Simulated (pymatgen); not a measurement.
# CdI₂: X-ray and neutron lines compared

CdI₂ (space group P3̄m1, No. 164); a = 4.289 Å and c = 21.847 Å (computed by DFT). Both patterns were computed from this one structure by kinematic theory, for Mo Kα₁ radiation (0.7093 Å) and neutrons of 2.52 Å (nuclear scattering alone). The axis d doesn’t depend on the wavelength, so lines of the same planes stand at the same place.

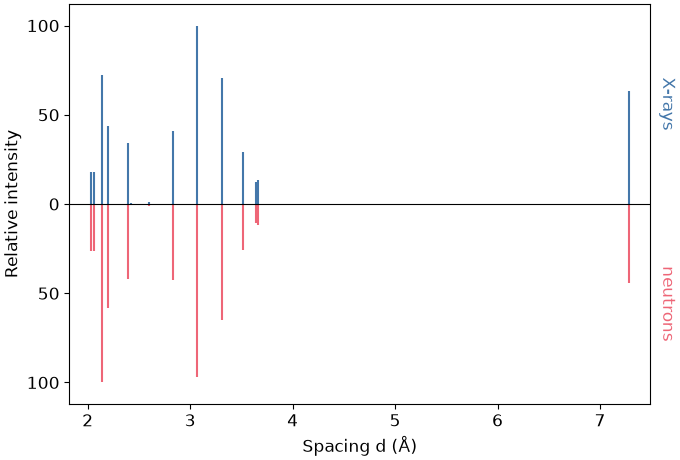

In the range that both cover, (104) (d = 3.071 Å) is the strongest line with X-rays and (110) (d = 2.144 Å) with neutrons. (110) goes from 72 % with X-rays to 100 % with neutrons. X-rays scatter from electrons, so I with 53 of them outweighs Cd with 48, and the atoms' scattering falls off towards small d. Neutrons scatter from nuclei, without such a fall-off, and with scattering lengths that have nothing to do with the number of electrons: 5.3 fm for I and 4.9 fm for Cd. Both patterns are scaled to their strongest line in the range shown, and some weak lines are left out.

Run times and hardware (pymatgen, CdI2), all on 1 thread of Arm Neoverse N1, shared host:

| run | wall time |
| --- | --- |
| X-ray powder pattern | 2.2 s |
| neutron powder pattern | 2.2 s |
